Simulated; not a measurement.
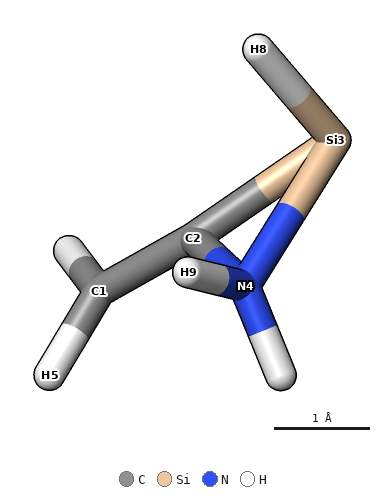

Figure 1. The input geometry (stick view, seen at a tilt; atoms are numbered from 1 in the order of the input). Bond lengths as drawn: C–C 1.32 Å, C–H 1.08 to 1.09 Å, C–N 1.47 Å, C–Si 1.86 Å, H–N 1.01 Å, H–Si 1.53 Å and N–Si 2.01 Å.

# C2H5NSi: single-point calculation

- system: C2H5NSi
- method: RKS B3LYP-D4/def2-TZVPP

The geometry comes from this level: PBE0-D4/def2-TZVP.

### The input
```yaml
crystal:
  periodic: [false, false, false]
  atoms:
    - {symbol: C, position_ang: [-0.307818, 0.852742, -0.696152]}
    - {symbol: C, position_ang: [-0.328388, -0.291691, -0.038227]}
    - {symbol: Si, position_ang: [-0.824239, -2.003465, 0.505797]}
    - {symbol: N, position_ang: [0.276666, -0.512463, 1.285366]}
    - {symbol: H, position_ang: [0.197352, 1.736746, -0.314723]}
    - {symbol: H, position_ang: [-0.801495, 0.937831, -1.657070]}
    - {symbol: H, position_ang: [-0.077384, 0.064177, 2.037655]}
    - {symbol: H, position_ang: [0.458877, -2.616264, -0.045422]}
    - {symbol: H, position_ang: [1.286716, -0.559542, 1.291133]}
basis:
  gaussian: {orbitals: def2-TZVPP}
hamiltonian: {xc: {name: B3LYP}, dispersion: d4}
```

Run on 2 threads of Arm Neoverse V1, 95 GiB of memory available, shared host.

Run as:
```bash
dft run in.yaml --threads 2 --pin off --events-out ev --progress --plain --max-ram 4352MiB
```

### What the program printed
```
Functional definition: B3LYP
  name "B3LYP"
  cite "Stephens, Devlin, Chabalowski & Frisch, J. Phys. Chem. 98, 11623 (1994) doi:10.1021/j100096a001"
  cite "Becke, Phys. Rev. A 38, 3098 (1988) doi:10.1103/PhysRevA.38.3098"
  cite "Lee, Yang & Parr, Phys. Rev. B 37, 785 (1988) doi:10.1103/PhysRevB.37.785"
  cite "Vosko, Wilk & Nusair, Can. J. Phys. 58, 1200 (1980) doi:10.1139/p80-159"
  parameter a0 = 0.2
  parameter ax = 0.72
  parameter ac = 0.81
  exchange = (1 - a0 - ax)*slater_x + ax*b88_x + a0*exact_x
  correlation = (1 - ac)*vwn_rpa_c + ac*lyp_c
1101 factors; their error is unknown
mean field evaluation 1: about -11511.2514 eV, gradient 7.1e1 eV
mean field evaluation 2: about -11483.6067 eV, gradient 1.2e2 eV
mean field evaluation 4: about -11522.7679 eV, gradient 1.3e1 eV
mean field evaluation 8: about -11523.1663 eV, gradient 2.0e-1 eV
mean field evaluation 16: about -11523.1739 eV, gradient 1.4e-4 eV
mean field -11523.17385825 eV, -423.4688286031 hartree, gradient 3.5e-5 eV, S^2 0.000000; 0 other end points of the search recorded, 0 dependent functions left out
reference -11523.17410733 eV, -423.4688377565 hartree; 19, 19 occupied and 186, 186 virtual orbitals, 1101 factors
Total energy: -11523.48303657 eV, -423.4801906965 hartree
```

### Results in brief

| quantity | value |
| --- | --- |
| outcome | converged |
| total energy | −11523.4830 eV |
| mean-field energy | −11523.1741 eV |
| dispersion energy | −0.3089 eV |
| SCF solution under orbital rotations | stable |
| wall time | 3.2 s (CPU time 6.2 s) |
| peak memory | 0.32 GiB |
